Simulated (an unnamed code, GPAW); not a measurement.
# Optical response of a layer of TiBr2 (model structure)

Wanted: the polarisability per area and the absorbance of a TiBr2 (model structure) sheet. The structure is a model built here, which may or may not match a known phase. The cell is first relaxed with the unnamed code.

Method: DFT, LDA, plane-wave PAW (GPAW data sets), scalar-relativistic, RPA, optical limit, in GPAW 26.7.0.

### Step 1. The starting structure

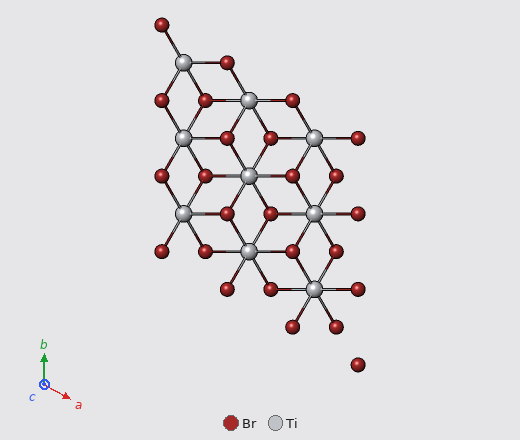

The starting structure, seen from above (bromine red, titanium light grey). 3×3×1 cells are drawn. Bonds to atoms that aren't drawn are left out. Some periodic images of atoms are drawn too.

The cell holds 3 atoms: 2 Br and 1 Ti. Cell: a = 3.559 Å, b = 3.559 Å, c = 30.302 Å, α = 90.0°, β = 90.0°, γ = 120.0°. All I replaced by Br in a single layer of TiI2. Vacuum lies along c. The height across the vacuum is the one that the program set for its solve, not the one typed.

### Step 2. Relaxation

The structure was built or cut out here, so it is relaxed before any spectrum is computed.

This step: DFT, LDA, plane-wave PAW, default files, scalar-relativistic, relaxation (unnamed code).

Contents of input.yaml:

```yaml
crystal:
  lattice:
    - [3.559008295, 2.9e-09, 0.0]
    - [-1.77950415, 3.0821915943, 0.0]
    - [0.0, 0.0, 19.52650579]
  atoms:
    - { symbol: Br, position: [0.0, 0.0, 0.58324962] }
    - { symbol: Br, position: [0.6666666667, 0.3333333333, 0.41675038] }
    - { symbol: Ti, position: [0.3333333333, 0.6666666667, 0.5] }
  periodic: [true, true, false]
kpoints:
  mp_grid: { grid: [7, 7, 1] }
scf:
  occupations: { method: fermi_dirac, width: 0.05 }
hamiltonian:
  xc: lda
output:
  forces: true
  stress: true
relax:
  f_tol: 0.02
  max_steps: 50
  cell: {}
```

Run with:

```console
$ dft run input.yaml --threads 1 --pin off --max-ram 4096MiB --backend cpu --events-out ev --progress --plain --runs-dir out
```

Numbers of over 12 decimals in the logs are rounded to 6 here.

The program printed:

```text
Warning: crystal.periodic: the lattice vector that does not repeat stood 0.000° off the slab's normal, 19.527 Å along it as the deck builds it. The run solves the slab on a vector along the normal, 30.302 Å long, with every atom where it was (on the deck's vector they left 16.28 Å outside them, and the widest stretch free of ions among them is 1.63 Å). A fractional position that the run reports is one of the run's ce [...]
crystal.periodic: the lattice vector that does not repeat stood 0.000° off the slab's normal, 19.527 Å along it as the deck builds it. The run solves the slab on a vector along the normal, 30.302 Å long, with every atom where it was (on the deck's vector they left 16.28 Å outside them, and the widest stretch free of ions among them is 1.63 Å). A fractional position that the run reports is one of the run's cell, which [...]
Engine: dft, aarch64-unknown-linux-gnu
Pseudopotentials: kind: paw
Pseudopotential: Br, paw, valence charge 7, recommended cutoff 420 eV (normal), Br.paw
Pseudopotential: Ti, paw, valence charge 12, recommended cutoff 420 eV (normal), Ti.paw
Functional definition: SPW92
  exchange = slater_x
  correlation = pw_c
Crystal: 3 atoms, lattice volume = 332.402 Å³
Basis set: ecut = 420 eV, 6419 PW (Γ)
Bands: 17, of which v1, the nominal top of the filled ones, is band 13 counted from 1 (12 counted from 0)
Symmetry: 12 space group operations
Space group: P-3m1 (ITA 164), of the structure as read, at distance tolerance 6.9e-5 Å
k-points: 8 of 49
Non-local potential: Br, projectors of the file, l = 0: 2, l = 1: 2, l = 2: 2
Non-local potential: Ti, projectors of the file, l = 0: 3, l = 1: 2, l = 2: 3, l = 3: 1
PAW form: soft (Blöchl's): semilocal exchange-correlation on the pseudo side does not see the compensation charge
PAW frozen core: Br, regenerated for the run's functional, and the local potential with it (the file was generated under x = pbe(κ = 0.804, μ = 0.219515), c = pbe(β = 0.066725))
PAW frozen core: Ti, regenerated for the run's functional, and the local potential with it (the file was generated under x = pbe(κ = 0.804, μ = 0.219515), c = pbe(β = 0.066725))
PAW one-centre angular grid: Br, 110 points (default); XC on 64 Gauss nodes
PAW one-centre angular grid: Ti, 590 points (default); XC on 64 Gauss nodes
Initial density: superposition of atomic densities (neutral atoms: chi_scale 0, normalization atom), corrected by the library's trained network
Initial wavefunctions: pseudopotential atomic-orbital guess
Functional: x = slater, c = lda
SCF iter   1: F=—  HF=-7841.214524 eV  |F-HF|=—  |Δ(HF+E_count)|=         —  Δρ=2.23e-3  dr2=2.42e-2  ethr=1.77e-3  ⟨swp⟩=14.1  Hψ=1291  notcnv=0
preconditioner: auto → LDOS  [insulator: Δε(μ)=0.210 eV  Ē_g=8.293 eV  σ=0.050 eV  W_gap=0.72  n_scr=16 (ndim 8)  ℏωp=8.6 eV  f_vac=0.762  D(μ)=1.92/eV (n_scr^D=8)  ε∞_Penn≈2.1  β→1.0]
SCF iter   2: F=—  HF=-7841.213501 eV  |F-HF|=—  |Δ(HF+E_count)|=   1.02e-3  Δρ=9.28e-4  dr2=7.45e-3  ethr=9.29e-5  ⟨swp⟩=3.6  Hψ=399  notcnv=0
SCF iter   3: F=—  HF=-7841.211555 eV  |F-HF|=—  |Δ(HF+E_count)|=   1.95e-3  Δρ=3.00e-4  dr2=9.00e-4  ethr=2.87e-5  ⟨swp⟩=2.5  Hψ=262  notcnv=0
SCF iter   4: F=—  HF=-7841.211361 eV  |F-HF|=—  |Δ(HF+E_count)|=   1.94e-4  Δρ=7.35e-5  dr2=2.23e-5  ethr=3.46e-6  ⟨swp⟩=3.1  Hψ=250  notcnv=0
SCF iter   5: F=—  HF=-7841.211438 eV  |F-HF|=—  |Δ(HF+E_count)|=   7.72e-5  Δρ=2.85e-5  dr2=1.79e-6  ethr=8.57e-8  ⟨swp⟩=3.0  Hψ=269  notcnv=0
SCF iter   6: F=—  HF=-7841.211438 eV  |F-HF|=—  |Δ(HF+E_count)|=   4.18e-7  Δρ=6.86e-6  dr2=1.89e-7  ethr=6.88e-9  ⟨swp⟩=3.6  Hψ=269  notcnv=0
SCF iter   7: F=-7841.211439 eV  HF=-7841.211439 eV  |F-HF|=7.06e-9  |Δ(HF+E_count)|=   4.53e-7  Δρ=2.56e-6  dr2=1.27e-8  ethr=3.85e-10  ⟨swp⟩=6.9  Hψ=642  notcnv=0
SCF 1 converged in 7 iterations: F = -7841.211439 eV  dr2 = 1.27e-8
  greatest PAW one-centre occupation: 0.999 electrons in one spin orbital (limit 2), on the Ti atom at site 2 (counted from 0), in its partial waves of l = 0
relax step   1: F+E_penalty+E_count = -7841.21143879 eV  Δ(F+E_penalty+E_count) = +0.000e0 eV  max|allowed force component| = 3.520e-1 eV/Å  Δτ_max = 0.0000 Å  P = -3.646 N/m  Ω = 332.402 Å³  fix = [c, alpha, beta]  reactions: c +0.000 N/m  (7 SCF iters, dr2 threshold 1.00e-7 eV, accepted)
Crystal: 3 atoms, lattice volume = 311.967 Å³
Basis set: ecut = 420 eV, 6065 PW (Γ)
Initial density: handed on by an earlier stage of this run
Initial wavefunctions: those handed on with the density
iter 1 solved again at ethr=3.02e-4 eV; its pass at ethr=3.10e-3 eV (dr2=7.86e-2 eV) is discarded
SCF iter   1: F=—  HF=-7841.327618 eV  |F-HF|=—  |Δ(HF+E_count)|=         —  Δρ=2.31e-3  dr2=7.80e-2  ethr=3.02e-4  ⟨swp⟩=2.5  Hψ=1426  notcnv=0
preconditioner: auto → LDOS  [insulator: Δε(μ)=0.207 eV  Ē_g=8.551 eV  σ=0.050 eV  W_gap=0.70  n_scr=16 (ndim 8)  ℏωp=8.9 eV  f_vac=0.762  D(μ)=1.69/eV (n_scr^D=8)  ε∞_Penn≈2.1  β→1.0]
SCF iter   2: F=—  HF=-7841.323187 eV  |F-HF|=—  |Δ(HF+E_count)|=   4.43e-3  Δρ=1.96e-3  dr2=4.00e-2  ethr=3.00e-4  ⟨swp⟩=2.2  Hψ=226  notcnv=0
SCF iter   3: F=—  HF=-7841.313548 eV  |F-HF|=—  |Δ(HF+E_count)|=   9.64e-3  Δρ=3.03e-4  dr2=7.95e-4  ethr=1.54e-4  ⟨swp⟩=3.1  Hψ=317  notcnv=0
SCF iter   4: F=—  HF=-7841.313503 eV  |F-HF|=—  |Δ(HF+E_count)|=   4.47e-5  Δρ=1.10e-4  dr2=3.11e-5  ethr=3.06e-6  ⟨swp⟩=2.9  Hψ=297  notcnv=0
SCF iter   5: F=—  HF=-7841.313582 eV  |F-HF|=—  |Δ(HF+E_count)|=   7.91e-5  Δρ=4.29e-5  dr2=4.68e-6  ethr=1.20e-7  ⟨swp⟩=3.2  Hψ=315  notcnv=0
SCF iter   6: F=—  HF=-7841.313585 eV  |F-HF|=—  |Δ(HF+E_count)|=   2.67e-6  Δρ=1.10e-5  dr2=3.10e-7  ethr=1.80e-8  ⟨swp⟩=3.0  Hψ=257  notcnv=0
SCF iter   7: F=-7841.313585 eV  HF=-7841.313585 eV  |F-HF|=5.00e-8  |Δ(HF+E_count)|=   2.57e-7  Δρ=5.00e-6  dr2=4.73e-8  ethr=1.15e-9  ⟨swp⟩=6.9  Hψ=631  notcnv=0
SCF 2 converged in 7 iterations: F = -7841.313585 eV  dr2 = 4.73e-8
relax step   2: F+E_penalty+E_count = -7841.31358506 eV  Δ(F+E_penalty+E_count) = -1.021e-1 eV  max|allowed force component| = 1.959e-1 eV/Å  Δτ_max = 0.0160 Å  P = -0.834 N/m  Ω = 311.967 Å³  energy of the carried Pulay correction = +1.003e-3 eV  fix = [c, alpha, beta]  reactions: c -0.000 N/m  (7 SCF iters, dr2 threshold 3.00e-7 eV, accepted)
Crystal: 3 atoms, lattice volume = 291.792 Å³
Basis set: ecut = 420 eV, 5777 PW (Γ)
iter 1 solved again at ethr=6.52e-5 eV; its pass at ethr=3.10e-3 eV (dr2=1.69e-2 eV) is discarded
SCF iter   1: F=—  HF=-7841.339064 eV  |F-HF|=—  |Δ(HF+E_count)|=         —  Δρ=2.85e-3  dr2=1.84e-2  ethr=6.52e-5  ⟨swp⟩=3.2  Hψ=1530  notcnv=0
preconditioner: auto → LDOS  [insulator: Δε(μ)=0.190 eV  Ē_g=8.716 eV  σ=0.050 eV  W_gap=0.74  n_scr=16 (ndim 8)  ℏωp=9.2 eV  f_vac=0.755  D(μ)=1.35/eV (n_scr^D=8)  ε∞_Penn≈2.1  β→1.0]
SCF iter   2: F=—  HF=-7841.335731 eV  |F-HF|=—  |Δ(HF+E_count)|=   3.33e-3  Δρ=1.30e-3  dr2=6.80e-3  ethr=6.52e-5  ⟨swp⟩=2.1  Hψ=274  notcnv=0
SCF iter   3: F=—  HF=-7841.333991 eV  |F-HF|=—  |Δ(HF+E_count)|=   1.74e-3  Δρ=3.77e-4  dr2=7.72e-4  ethr=2.62e-5  ⟨swp⟩=2.9  Hψ=333  notcnv=0
SCF iter   4: F=—  HF=-7841.333778 eV  |F-HF|=—  |Δ(HF+E_count)|=   2.13e-4  Δρ=1.35e-4  dr2=5.79e-5  ethr=2.97e-6  ⟨swp⟩=3.1  Hψ=271  notcnv=0
SCF iter   5: F=—  HF=-7841.333833 eV  |F-HF|=—  |Δ(HF+E_count)|=   5.54e-5  Δρ=3.02e-5  dr2=2.07e-6  ethr=2.23e-7  ⟨swp⟩=2.6  Hψ=248  notcnv=0
SCF iter   6: F=-7841.333838 eV  HF=-7841.333838 eV  |F-HF|=4.22e-8  |Δ(HF+E_count)|=   4.40e-6  Δρ=3.68e-6  dr2=3.71e-8  ethr=1.15e-9  ⟨swp⟩=8.0  Hψ=725  notcnv=0
SCF 3 converged in 6 iterations: F = -7841.333838 eV  dr2 = 3.71e-8
relax step   3: F+E_penalty+E_count = -7841.33383780 eV  Δ(F+E_penalty+E_count) = -2.025e-2 eV  max|allowed force component| = 7.907e-2 eV/Å  Δτ_max = 0.0871 Å  P = +0.670 N/m  Ω = 291.792 Å³  energy of the carried Pulay correction = +2.058e-3 eV  fix = [c, alpha, beta]  reactions: c +0.000 N/m  (6 SCF iters, dr2 threshold 3.00e-7 eV, accepted)
[...]
relax step   4: F+E_penalty+E_count = -7841.33943826 eV  Δ(F+E_penalty+E_count) = -5.600e-3 eV  max|allowed force component| = 9.635e-3 eV/Å  Δτ_max = 0.0303 Å  P = -0.138 N/m  Ω = 299.598 Å³  energy of the carried Pulay correction = +1.642e-3 eV  fix = [c, alpha, beta]  reactions: c -0.000 N/m  (5 SCF iters, dr2 threshold 3.00e-7 eV, accepted)
[...]
relax step   5: F+E_penalty+E_count = -7841.33974654 eV  Δ(F+E_penalty+E_count) = -3.083e-4 eV  max|allowed force component| = 3.537e-4 eV/Å  Δτ_max = 0.0044 Å  P = -0.011 N/m  Ω = 298.326 Å³  energy of the carried Pulay correction = +1.709e-3 eV  fix = [c, alpha, beta]  reactions: c -0.000 N/m  (5 SCF iters, dr2 threshold 2.73e-8 eV, accepted)
Initial wavefunctions: pseudopotential atomic-orbital guess (no wavefunctions were taken with the density)
iter 1 solved again at ethr=3.16e-7 eV; its pass at ethr=3.10e-3 eV (dr2=8.23e-5 eV) is discarded
SCF iter   1: F=—  HF=-7841.338245 eV  |F-HF|=—  |Δ(HF+E_count)|=         —  Δρ=5.53e-5  dr2=1.15e-6  ethr=3.16e-7  ⟨swp⟩=6.5  Hψ=1892  notcnv=0
preconditioner: auto → LDOS  [insulator: Δε(μ)=0.124 eV  Ē_g=8.650 eV  σ=0.050 eV  W_gap=0.55  n_scr=16 (ndim 8)  ℏωp=9.1 eV  f_vac=0.757  D(μ)=1.59/eV (n_scr^D=8)  ε∞_Penn≈2.1  β→1.0]
SCF iter   2: F=—  HF=-7841.338238 eV  |F-HF|=—  |Δ(HF+E_count)|=   7.15e-6  Δρ=1.44e-5  dr2=9.69e-7  ethr=4.42e-9  ⟨swp⟩=3.2  Hψ=320  notcnv=0
SCF iter   3: F=—  HF=-7841.338238 eV  |F-HF|=—  |Δ(HF+E_count)|=   2.78e-7  Δρ=4.74e-6  dr2=5.89e-8  ethr=3.73e-9  ⟨swp⟩=2.9  Hψ=272  notcnv=0
SCF iter   4: F=—  HF=-7841.338238 eV  |F-HF|=—  |Δ(HF+E_count)|=   8.84e-8  Δρ=1.30e-6  dr2=7.65e-9  ethr=2.27e-10  ⟨swp⟩=3.4  Hψ=308  notcnv=0
SCF iter   5: F=—  HF=-7841.338238 eV  |F-HF|=—  |Δ(HF+E_count)|=   8.10e-9  Δρ=5.64e-7  dr2=1.13e-9  ethr=2.94e-11  ⟨swp⟩=2.6  Hψ=238  notcnv=0
SCF iter   6: F=—  HF=-7841.338238 eV  |F-HF|=—  |Δ(HF+E_count)|=  1.69e-10  Δρ=1.68e-7  dr2=1.21e-10  ethr=4.33e-12  ⟨swp⟩=3.1  Hψ=295  notcnv=0
SCF iter   7: F=-7841.338238 eV  HF=-7841.338238 eV  |F-HF|=2.46e-11  |Δ(HF+E_count)|=  5.73e-11  Δρ=3.62e-8  dr2=1.91e-12  ethr=1.00e-12  ⟨swp⟩=8.6  Hψ=998  notcnv=0
SCF 6 converged in 7 iterations: F = -7841.338238 eV  dr2 = 1.91e-12
relax step   6: F+E_penalty+E_count = -7841.33823799 eV  Δ(F+E_penalty+E_count) = +1.509e-3 eV  max|allowed force component| = 2.793e-4 eV/Å  Δτ_max = 0.0000 Å  P = -0.016 N/m  Ω = 298.326 Å³  fix = [c, alpha, beta]  reactions: c -0.000 N/m  stress off target by 1.62e-2 N/m on what of the cell is left free  SCF on the basis re-selected at this cell (its energy is not comparable with the rows above)  (7 SCF iters)
basis re-selected at this cell: Δ(F+E_penalty+E_count) = +1.509e-3 eV, ΔP = -0.006 N/m vs the last step (what re-selecting the basis moved, of the pressure what is left beyond the Pulay correction that the steps carried, after the strain that the cell walked since its last selection, with what the two solves' SCF thresholds leave and, on support functions, any second-order correction that the steps lacked; it is no m [...]
SCF converged after 7 iterations
Free energy (F): -7841.338238 eV
Harris-Foulkes:  -7841.338238 eV  (|F-HF|=2.46e-11)
Internal energy: -7841.324567 eV  (E = F + TS)
E sigma→0 (E₀):  -7841.331403 eV
Entropy (-TS):   -0.013671 eV (-4.557 meV/atom)
Fermi energy:    -3.949007 eV
--- Per-component energies (eV) ---
  E_band       = -550.359722
  E_kinetic    = 544.553974
  E_local      = -38910.538149  (includes V_loc(G=0)·N_el)
  E_nonlocal   = 157.818562
  E_hartree    = 19094.313714
  E_xc         = -620.879201
  E_vxc        = -333.659978  (∫ρ·V_xc dr)
  E_paw        = -5321.445355  (= ΣΔE_a)
  E_vpaw       = -197.161635  (= ΣTr[D̂ρ^β])
  E_aug_tail   = 0.000099  (compensation charges beyond the density's cutoff)
  E_ewald      = 17214.112816
  E_core_change = 0.738973  (= ΣΔE_core)
  E_smearing   = -0.013671  (= −TS)
  E_closure    = -0.000000  (closes the sum)
  Σ components = -7841.338238   (vs F -7841.338238, Δ=0.00e0)
--- Forces (eV/Å), atoms counted from 1 ---
  atom   1  Br    -0.00000000    -0.00000000     0.00027926
  atom   2  Br     0.00000000     0.00000000    -0.00027926
  atom   3  Ti    -0.00000000    -0.00000000     0.00000000
  max |Σ_I F_I| component: 8.82e-24 eV/Å
--- 2D stress c σ (N/m, compression-positive) ---
       -0.016211      -0.000000      -0.000000
       -0.000000      -0.016211       0.000000
       -0.000000       0.000000      -0.000000
  P = ½ c Tr σ = -0.0162 N/m
--- Relaxed structure (5 steps of the walk, 5 accepted, 1 SCFs on fresh bases) ---
  F+E_penalty+E_count = -7841.33823799 eV   max|allowed force component| = 2.793e-4 eV/Å   (the final SCF, on the basis selected at the relaxed cell)
  cell:  # Å, volume = 298.3259 Å³
    - [3.371650, 2.741058140083876e-9, 0]
    - [-1.685825, 2.919934, 0]
    - [0, 0, 30.302297]
  atoms:
    - { symbol: Br, position: [0, 0, 0.377334] }
    - { symbol: Br, position: [0.666667, 0.333333, 0.267056] }
    - { symbol: Ti, position: [0.333333, 0.666667, 0.322195] }
```

It took 13 s on 1 thread of Arm Neoverse V2, shared host; peak memory 0.43 GiB.

With the open boundary the program solves in a cell lengthened to 30.3 Å along the normal; volumes below are of that cell.

Relaxation path:

| step | energy less that of the first step (eV) | largest force component (eV/Å) | volume (Å³) |
| --- | --- | --- | --- |
| 1 | 0.0000 | 0.3520 | 332.40 |
| 2 | -0.1021 | 0.1959 | 311.97 |
| 3 | -0.1224 | 0.0791 | 291.79 |
| 4 | -0.1280 | 0.0096 | 299.60 |
| 5 | -0.1283 | 0.0004 | 298.33 |
| 6* | -0.1268 | 0.0003 | 298.33 |

Relaxation steps marked * repeat the geometry before them on a plane-wave basis chosen anew for their cell, so energy and pressure can jump there.

Forces are held to the 12 operations that the run works with; a distortion that breaks them can't arise in this run.

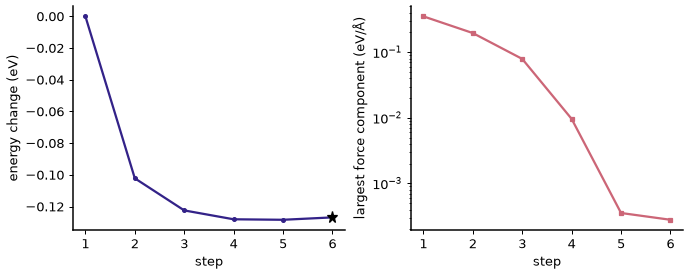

Energy and largest force along the relaxation. Stars mark steps on a basis chosen anew.

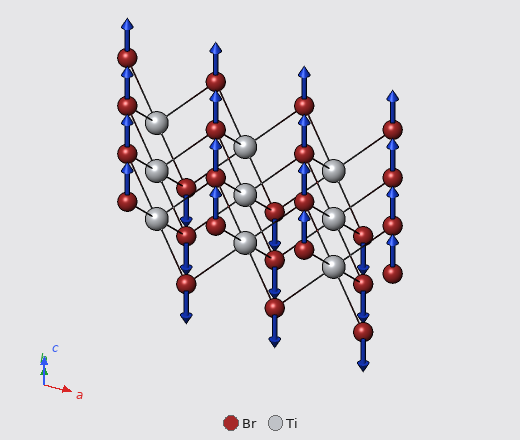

Displacements in the relaxation, exaggerated, measured against the changing cell; the longest in the cell stands for 0.05 Å. Bonds to atoms that aren't drawn are left out. 3×3×1 cells are drawn. Some periodic images of atoms are drawn too.

| cell as run | before | after | change |
| --- | --- | --- | --- |
| a (Å) | 3.559 | 3.372 | -5.3 % |
| b (Å) | 3.559 | 3.372 | -5.3 % |

The atoms that moved most (Å, along periodic axes as changes of fractional coordinates times the final cell, across vacuum about the mean position):

| atom | dx | dy | dz | length |
| --- | --- | --- | --- | --- |
| Br1 | 0.000 | 0.000 | 0.045 | 0.045 |
| Br2 | 0.000 | 0.000 | -0.045 | 0.045 |

Final coordinates:

```xyz
3
Lattice="3.3716 0.0000 0.0000 -1.6858 2.9199 0.0000 0.0000 0.0000 30.3023" Properties=species:S:1:pos:R:3
Br    0.0000    0.0000   11.4341
Br    1.6858    0.9733    8.0924
Ti    0.0000    1.9466    9.7633
```

The relaxation ends with a largest force component of 2.8e-4 eV/Å.

[end of part 1 of 2]

[Machine, clock and banner lines and Python warnings are left out of the logs.]

[Logs are printed without paths, hosts, clocks, repeated set-up lines and the standing remarks that a program may print on its own settings, such as how far it seeks lower states.]

[Hosts, paths, dates, database ids (printed as entryN), source tags and the programs' standing remarks are cut or masked in the printed files.]
